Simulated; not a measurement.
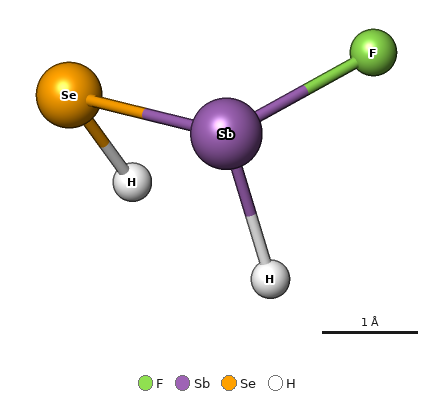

*The structure as given in the input (ball-and-stick view, seen at a tilt). Sticks mark near contacts.*

Run report: SbH$_{2}$SeF, molecular dynamics

- system: SbH$_{2}$SeF, SMILES [F][SbH][SeH]
- method: RKS PBE-d3bjatm/def2-SVP

The geometry comes from this level: PBE0-D4/def2-TZVP. Figures and captions count atoms from 1; the log counts them from 0 in places.

### The input
```yaml
crystal:
  periodic: [false, false, false]
  atoms:
    - {symbol: F, position_ang: [-1.483030, -0.388225, 1.284420]}
    - {symbol: Sb, position_ang: [-1.097015, 0.176393, -0.511975]}
    - {symbol: Se, position_ang: [1.121494, 1.347010, -0.110457]}
    - {symbol: H, position_ang: [-0.341771, -1.316473, -0.888093]}
    - {symbol: H, position_ang: [1.850222, 0.107696, 0.184606]}
basis:
  gaussian: {orbitals: def2-SVP}
hamiltonian: {xc: {name: PBE}, dispersion: d3bjatm}
md: {timestep: 0.5 fs, n_steps: 30, ensemble: nvt_langevin, temperature: 500, initial_velocities: maxwell_boltzmann, friction: 0.01, seed: 536}
```

Machine: 2 threads of AMD EPYC, 23 GiB of memory available, shared host.

Launched with:
```bash
dft run in.yaml --threads 2 --pin off --events-out ev --progress --plain --max-ram 4352MiB
```

### Output
```
Functional definition: PBE
  name "PBE"
  cite "Perdew, Burke & Ernzerhof, Phys. Rev. Lett. 77, 3865 (1996) doi:10.1103/PhysRevLett.77.3865"
  parent pbe
  parameter kappa = 0.804
  parameter beta = 0.06672455060314922
  exchange = pbe_x(kappa = kappa, mu = beta*pi^2/3)
  correlation = pbe_c(beta = beta)
926 factors; their error is unknown
mean field evaluation 1: about -74612.3708 eV, gradient 3.8e1 eV
mean field evaluation 2: about -74575.5057 eV, gradient 1.5e2 eV
mean field evaluation 4: about -74614.3843 eV, gradient 1.4e1 eV
mean field evaluation 8: about -74614.9773 eV, gradient 2.2e-1 eV
mean field evaluation 16: about -74614.8698 eV, gradient 2.9e-5 eV
mean field -74614.86976945 eV, -2742.0458882520 hartree, gradient 2.9e-5 eV, S^2 0.000000; 0 other end points of the search recorded, 0 dependent functions left out
the calculation of the forces begins
reference -74614.86979785 eV, -2742.0458892956 hartree; 34, 34 occupied and 48, 48 virtual orbitals, 926 factors
md step     0: t =     0.00 fs  T =   400.0 K  F+E_penalty+E_count = -74614.98122096 eV  E_kin = 0.258520 eV  (26 SCF iters)
these checks for a lower state are left out or cut short: starts, cluster_reference, orbital_swaps, neighbouring_geometries, increment
926 factors; their error is unknown
mean field -74614.87098321 eV, -2742.0459328568 hartree, gradient 1.4e-5 eV, S^2 0.000000; 0 other end points of the search recorded, 0 dependent functions left out
the calculation of the forces begins
reference -74614.87101161 eV, -2742.0459339006 hartree; 34, 34 occupied and 48, 48 virtual orbitals, 926 factors
md step     1: t =     0.50 fs  T =   404.5 K  F+E_penalty+E_count = -74614.98242283 eV  E_kin = 0.261425 eV  (29 SCF iters)
[... from here on the SCF iterations and repeated set-up lines of each step are left out, up to the last step ...]
md step     2: t =     1.00 fs  T =   408.6 K  F+E_penalty+E_count = -74614.98265088 eV  E_kin = 0.264102 eV  (29 SCF iters)
md step     3: t =     1.50 fs  T =   378.8 K  F+E_penalty+E_count = -74614.98218529 eV  E_kin = 0.244834 eV  (29 SCF iters)
md step     4: t =     2.00 fs  T =   350.0 K  F+E_penalty+E_count = -74614.98165393 eV  E_kin = 0.226226 eV  (29 SCF iters)
md step     5: t =     2.50 fs  T =   325.3 K  F+E_penalty+E_count = -74614.98126412 eV  E_kin = 0.210250 eV  (29 SCF iters)
md step     6: t =     3.00 fs  T =   384.4 K  F+E_penalty+E_count = -74614.98034035 eV  E_kin = 0.248419 eV  (29 SCF iters)
md step     7: t =     3.50 fs  T =   364.6 K  F+E_penalty+E_count = -74614.97845067 eV  E_kin = 0.235610 eV  (29 SCF iters)
md step     8: t =     4.00 fs  T =   362.3 K  F+E_penalty+E_count = -74614.97624132 eV  E_kin = 0.234141 eV  (29 SCF iters)
md step     9: t =     4.50 fs  T =   370.8 K  F+E_penalty+E_count = -74614.97434916 eV  E_kin = 0.239628 eV  (30 SCF iters)
md step    10: t =     5.00 fs  T =   348.6 K  F+E_penalty+E_count = -74614.97264431 eV  E_kin = 0.225325 eV  (30 SCF iters)
md step    11: t =     5.50 fs  T =   348.5 K  F+E_penalty+E_count = -74614.97042588 eV  E_kin = 0.225223 eV  (30 SCF iters)
md step    12: t =     6.00 fs  T =   375.4 K  F+E_penalty+E_count = -74614.96718458 eV  E_kin = 0.242619 eV  (30 SCF iters)
md step    13: t =     6.50 fs  T =   388.4 K  F+E_penalty+E_count = -74614.96308717 eV  E_kin = 0.251039 eV  (30 SCF iters)
md step    14: t =     7.00 fs  T =   394.4 K  F+E_penalty+E_count = -74614.95917858 eV  E_kin = 0.254902 eV  (30 SCF iters)
md step    15: t =     7.50 fs  T =   396.8 K  F+E_penalty+E_count = -74614.95622676 eV  E_kin = 0.256478 eV  (30 SCF iters)
md step    16: t =     8.00 fs  T =   416.0 K  F+E_penalty+E_count = -74614.95465521 eV  E_kin = 0.268863 eV  (30 SCF iters)
md step    17: t =     8.50 fs  T =   427.6 K  F+E_penalty+E_count = -74614.95357361 eV  E_kin = 0.276334 eV  (27 SCF iters)
md step    18: t =     9.00 fs  T =   439.8 K  F+E_penalty+E_count = -74614.95261404 eV  E_kin = 0.284220 eV  (30 SCF iters)
md step    19: t =     9.50 fs  T =   417.5 K  F+E_penalty+E_count = -74614.95224349 eV  E_kin = 0.269800 eV  (30 SCF iters)
md step    20: t =    10.00 fs  T =   394.7 K  F+E_penalty+E_count = -74614.95242807 eV  E_kin = 0.255107 eV  (29 SCF iters)
md step    21: t =    10.50 fs  T =   402.6 K  F+E_penalty+E_count = -74614.95239281 eV  E_kin = 0.260217 eV  (30 SCF iters)
md step    22: t =    11.00 fs  T =   413.3 K  F+E_penalty+E_count = -74614.95197941 eV  E_kin = 0.267104 eV  (30 SCF iters)
md step    23: t =    11.50 fs  T =   402.7 K  F+E_penalty+E_count = -74614.95189330 eV  E_kin = 0.260267 eV  (30 SCF iters)
md step    24: t =    12.00 fs  T =   394.4 K  F+E_penalty+E_count = -74614.95130954 eV  E_kin = 0.254905 eV  (30 SCF iters)
md step    25: t =    12.50 fs  T =   363.4 K  F+E_penalty+E_count = -74614.95011506 eV  E_kin = 0.234860 eV  (29 SCF iters)
md step    26: t =    13.00 fs  T =   380.4 K  F+E_penalty+E_count = -74614.94868003 eV  E_kin = 0.245854 eV  (30 SCF iters)
md step    27: t =    13.50 fs  T =   350.4 K  F+E_penalty+E_count = -74614.94729770 eV  E_kin = 0.226462 eV  (29 SCF iters)
md step    28: t =    14.00 fs  T =   367.2 K  F+E_penalty+E_count = -74614.94609320 eV  E_kin = 0.237300 eV  (30 SCF iters)
md step    29: t =    14.50 fs  T =   371.0 K  F+E_penalty+E_count = -74614.94478255 eV  E_kin = 0.239797 eV  (30 SCF iters)
these checks for a lower state are left out or cut short: starts, cluster_reference, orbital_swaps, neighbouring_geometries, increment
926 factors; their error is unknown
mean field -74614.83229232 eV, -2742.0445109930 hartree, gradient 1.5e-5 eV, S^2 0.000000; 0 other end points of the search recorded, 0 dependent functions left out
the calculation of the forces begins
reference -74614.83232051 eV, -2742.0445120288 hartree; 34, 34 occupied and 48, 48 virtual orbitals, 926 factors
926 factors; their error is unknown
mean field evaluation 256: about -74614.8323 eV, gradient 9.8e-2 eV
mean field -74614.83229232 eV, -2742.0445109930 hartree, gradient 1.5e-5 eV, S^2 0.000000; 1 other end points of the search recorded, 0 dependent functions left out
the calculation of the forces begins
reference -74614.83232051 eV, -2742.0445120288 hartree; 34, 34 occupied and 48, 48 virtual orbitals, 926 factors
md step    30: t =    15.00 fs  T =   359.9 K  F+E_penalty+E_count = -74614.94363001 eV  E_kin = 0.232619 eV  (27 SCF iters)
```

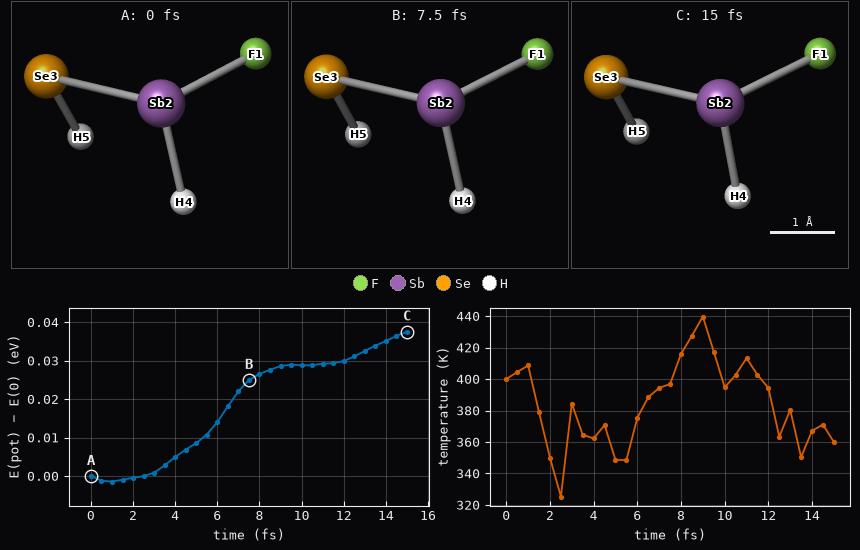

*Frames of the molecular dynamics (ball-and-stick, seen at a tilt) above the curves, on which the letters mark them.*

The trajectory kept here has 31 frames over 15 fs. The temperature starts at 400 K, ranges from 325 to 440 K and averages 394 K over the second half. The potential energy ends 0.038 eV above its first value. After an unweighted best fit of the last frame on the first, the root-mean-square displacement is 0.09 Å.

```
Total energy: -74614.94365820 eV, -2742.0486036134 hartree
Atom 0 at    -1.597035    -0.290980     1.346638 Å, force    -0.114939     0.185812    -0.152937 eV/Å
Atom 1 at    -1.098913     0.189038    -0.511673 Å, force    -0.383647    -0.349987     0.381199 eV/Å
Atom 2 at     1.136651     1.296273    -0.145682 Å, force     0.620907     0.822609     0.062410 eV/Å
Atom 3 at    -0.211369    -1.268351    -0.628998 Å, force    -0.005647    -0.468350    -0.269881 eV/Å
Atom 4 at     1.926054     0.147328     0.354314 Å, force    -0.116674    -0.190084    -0.020792 eV/Å
Dipole moment:     0.021866    -0.051866    -0.458278 e Å
```

### Trajectory as extended XYZ (Å, eV, eV/Å), 18 of the 31 frames kept, from step=0 to step=30
```
5
Properties=species:S:1:pos:R:3:forces:R:3 step=0 time_fs=0.0 energy=-74614.98122 temperature=400.0
F    -1.4830   -0.3882    1.2844   -0.3107  -0.3271   1.0929
Sb   -1.0970    0.1764   -0.5120   -0.3739   0.4348  -0.9851
Se    1.1215    1.3470   -0.1105    0.2764   0.5236  -0.0416
H    -0.3418   -1.3165   -0.8881    0.2165  -0.3356  -0.1433
H     1.8502    0.1077    0.1846    0.1918  -0.2958   0.0772
5
Properties=species:S:1:pos:R:3:forces:R:3 step=2 time_fs=1.0 energy=-74614.98265 temperature=408.6
F    -1.4898   -0.3830    1.2864   -0.3245  -0.2825   1.0583
Sb   -1.0966    0.1778   -0.5115   -0.2325   0.1450  -0.9682
Se    1.1222    1.3438   -0.1124    0.2160   0.7212  -0.0729
H    -0.3194   -1.3296   -0.8601    0.0898  -0.1371  -0.1283
H     1.8588    0.1227    0.2023    0.2511  -0.4466   0.1111
5
Properties=species:S:1:pos:R:3:forces:R:3 step=4 time_fs=2.0 energy=-74614.98165 temperature=350.0
F    -1.4967   -0.3774    1.2890   -0.3347  -0.2311   1.0049
Sb   -1.0963    0.1791   -0.5113   -0.1028  -0.1360  -0.9193
Se    1.1227    1.3409   -0.1141    0.2210   0.7952  -0.0798
H    -0.2996   -1.3439   -0.8303   -0.0301   0.0514  -0.1253
H     1.8675    0.1312    0.2192    0.2466  -0.4795   0.1195
5
Properties=species:S:1:pos:R:3:forces:R:3 step=5 time_fs=2.5 energy=-74614.98126 temperature=325.3
F    -1.4998   -0.3747    1.2903   -0.3389  -0.2073   0.9786
Sb   -1.0962    0.1798   -0.5112   -0.0461  -0.2633  -0.8921
Se    1.1230    1.3394   -0.1151    0.2686   0.7572  -0.0628
H    -0.2903   -1.3504   -0.8164   -0.0852   0.1355  -0.1272
H     1.8730    0.1312    0.2258    0.2016  -0.4220   0.1035
5
Properties=species:S:1:pos:R:3:forces:R:3 step=7 time_fs=3.5 energy=-74614.97845 temperature=364.6
F    -1.5059   -0.3688    1.2938   -0.3423  -0.1580   0.9082
Sb   -1.0963    0.1814   -0.5112    0.0576  -0.4941  -0.8137
Se    1.1236    1.3366   -0.1172    0.3903   0.6399  -0.0140
H    -0.2696   -1.3594   -0.7891   -0.1893   0.2763  -0.1367
H     1.8846    0.1290    0.2395    0.0837  -0.2641   0.0562
5
Properties=species:S:1:pos:R:3:forces:R:3 step=9 time_fs=4.5 energy=-74614.97435 temperature=370.8
F    -1.5129   -0.3615    1.2974   -0.3403  -0.1175   0.8375
Sb   -1.0966    0.1827   -0.5112    0.1239  -0.6464  -0.7311
Se    1.1244    1.3337   -0.1193    0.5166   0.5005   0.0411
H    -0.2554   -1.3643   -0.7669   -0.2578   0.3569  -0.1483
H     1.8962    0.1254    0.2542   -0.0424  -0.0935   0.0008
5
Properties=species:S:1:pos:R:3:forces:R:3 step=11 time_fs=5.5 energy=-74614.97043 temperature=348.5
F    -1.5197   -0.3544    1.3012   -0.3342  -0.0840   0.7650
Sb   -1.0971    0.1839   -0.5112    0.1532  -0.7218  -0.6420
Se    1.1254    1.3307   -0.1215    0.6385   0.3697   0.0976
H    -0.2461   -1.3630   -0.7492   -0.2895   0.3704  -0.1626
H     1.9099    0.1236    0.2705   -0.1679   0.0658  -0.0581
5
Properties=species:S:1:pos:R:3:forces:R:3 step=12 time_fs=6.0 energy=-74614.96719 temperature=375.4
F    -1.5232   -0.3509    1.3025   -0.3336  -0.0720   0.7411
Sb   -1.0974    0.1845   -0.5111    0.1622  -0.7399  -0.6085
Se    1.1258    1.3291   -0.1226    0.7089   0.2983   0.1320
H    -0.2408   -1.3598   -0.7406   -0.2989   0.3594  -0.1715
H     1.9176    0.1225    0.2797   -0.2386   0.1542  -0.0931
5
Properties=species:S:1:pos:R:3:forces:R:3 step=14 time_fs=7.0 energy=-74614.95918 temperature=394.4
F    -1.5311   -0.3440    1.3050   -0.3310  -0.0462   0.6891
Sb   -1.0976    0.1857   -0.5111    0.1615  -0.7584  -0.5354
Se    1.1264    1.3256   -0.1249    0.8401   0.1786   0.1985
H    -0.2304   -1.3514   -0.7218   -0.3067   0.3167  -0.1930
H     1.9301    0.1196    0.2976   -0.3638   0.3093  -0.1591
5
Properties=species:S:1:pos:R:3:forces:R:3 step=16 time_fs=8.0 energy=-74614.95465 temperature=416.0
F    -1.5401   -0.3369    1.3080   -0.3226  -0.0166   0.6200
Sb   -1.0979    0.1863   -0.5115    0.1401  -0.7511  -0.4433
Se    1.1271    1.3221   -0.1274    0.8940   0.1666   0.2267
H    -0.2221   -1.3414   -0.7024   -0.2970   0.2490  -0.2162
H     1.9379    0.1213    0.3102   -0.4146   0.3521  -0.1872
5
Properties=species:S:1:pos:R:3:forces:R:3 step=18 time_fs=9.0 energy=-74614.95261 temperature=439.8
F    -1.5492   -0.3293    1.3117   -0.3114   0.0169   0.5415
Sb   -1.0983    0.1867   -0.5118    0.1087  -0.7311  -0.3385
Se    1.1283    1.3184   -0.1297    0.8994   0.2084   0.2304
H    -0.2172   -1.3323   -0.6816   -0.2753   0.1720  -0.2409
H     1.9417    0.1248    0.3211   -0.4214   0.3338  -0.1924
5
Properties=species:S:1:pos:R:3:forces:R:3 step=19 time_fs=9.5 energy=-74614.95224 temperature=417.5
F    -1.5535   -0.3253    1.3142   -0.3030   0.0340   0.4946
Sb   -1.0986    0.1869   -0.5117    0.0896  -0.7193  -0.2802
Se    1.1289    1.3166   -0.1309    0.8892   0.2486   0.2244
H    -0.2154   -1.3276   -0.6721   -0.2628   0.1318  -0.2508
H     1.9434    0.1280    0.3262   -0.4129   0.3048  -0.1880
5
Properties=species:S:1:pos:R:3:forces:R:3 step=21 time_fs=10.5 energy=-74614.95239 temperature=402.6
F    -1.5615   -0.3187    1.3195   -0.2821   0.0685   0.3907
Sb   -1.0990    0.1873   -0.5116    0.0318  -0.6767  -0.1551
Se    1.1300    1.3126   -0.1332    0.8325   0.3913   0.1891
H    -0.2136   -1.3170   -0.6558   -0.2243   0.0308  -0.2685
H     1.9456    0.1385    0.3358   -0.3580   0.1861  -0.1562
5
Properties=species:S:1:pos:R:3:forces:R:3 step=23 time_fs=11.5 energy=-74614.95189 temperature=402.7
F    -1.5692   -0.3124    1.3256   -0.2522   0.1001   0.2713
Sb   -1.0994    0.1879   -0.5115   -0.0430  -0.6177  -0.0247
Se    1.1313    1.3085   -0.1358    0.7615   0.5472   0.1445
H    -0.2122   -1.3050   -0.6451   -0.1799  -0.0816  -0.2772
H     1.9457    0.1479    0.3427   -0.2864   0.0520  -0.1139
5
Properties=species:S:1:pos:R:3:forces:R:3 step=25 time_fs=12.5 energy=-74614.95011 temperature=363.4
F    -1.5770   -0.3060    1.3318   -0.2158   0.1258   0.1488
Sb   -1.0994    0.1885   -0.5113   -0.1434  -0.5227   0.0991
Se    1.1328    1.3049   -0.1386    0.7067   0.6639   0.1112
H    -0.2110   -1.2907   -0.6392   -0.1203  -0.2193  -0.2792
H     1.9433    0.1526    0.3478   -0.2272  -0.0477  -0.0800
5
Properties=species:S:1:pos:R:3:forces:R:3 step=26 time_fs=13.0 energy=-74614.94868 temperature=380.4
F    -1.5807   -0.3030    1.3349   -0.1971   0.1385   0.0881
Sb   -1.0995    0.1888   -0.5113   -0.1954  -0.4727   0.1598
Se    1.1337    1.3032   -0.1401    0.6775   0.7167   0.0942
H    -0.2111   -1.2841   -0.6365   -0.0889  -0.2875  -0.2797
H     1.9406    0.1539    0.3503   -0.1961  -0.0950  -0.0624
5
Properties=species:S:1:pos:R:3:forces:R:3 step=28 time_fs=14.0 energy=-74614.94609 temperature=367.2
F    -1.5886   -0.2970    1.3410   -0.1570   0.1636  -0.0344
Sb   -1.0994    0.1890   -0.5114   -0.2896  -0.4056   0.2754
Se    1.1351    1.2998   -0.1430    0.6390   0.7860   0.0724
H    -0.2107   -1.2749   -0.6318   -0.0440  -0.3869  -0.2766
H     1.9335    0.1522    0.3529   -0.1485  -0.1571  -0.0366
5
Properties=species:S:1:pos:R:3:forces:R:3 step=30 time_fs=15.0 energy=-74614.94363 temperature=359.9
F    -1.5970   -0.2910    1.3466   -0.1149   0.1858  -0.1529
Sb   -1.0989    0.1890   -0.5117   -0.3836  -0.3500   0.3812
Se    1.1367    1.2963   -0.1457    0.6209   0.8226   0.0624
H    -0.2114   -1.2684   -0.6290   -0.0056  -0.4683  -0.2699
H     1.9261    0.1473    0.3543   -0.1167  -0.1901  -0.0208
```

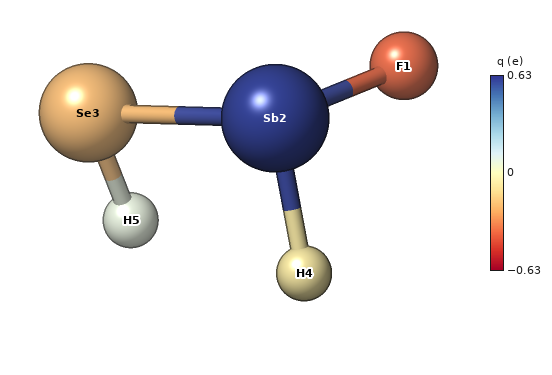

*Mulliken charges, as the colour of each atom (ball-and-stick view, seen at a tilt; atoms are numbered from 1 in the order of the input).*

By element: F −0.39, Sb +0.60, Se −0.21 and H −0.07 to +0.07 e.

### Key numbers

| quantity | value |
| --- | --- |
| outcome | finished |
| mean temperature over the second half | 394 K |
| trajectory | 30 steps, 15 fs |
| ensemble | nvt_langevin |
| temperature in the input | 500 K |
| time step | 0.5 fs |
| potential energy (last step) | −74614.9437 eV |
| mean-field energy (last step) | −74614.8323 eV |
| dispersion energy (last step) | −0.1113 eV |
| SCF solution under orbital rotations (last step) | stable |
| largest force (length of the vector) (last step) | 1.033 eV/Å |
| dipole moment (last step) | 2.22 D |
| wall time | 28 s (CPU time 52 s) |
| peak memory | 0.14 GiB |

### Notes

So short a trajectory is not equilibrated. The logged temperature at the start can lie below the typed one, since it is counted over all degrees of freedom.
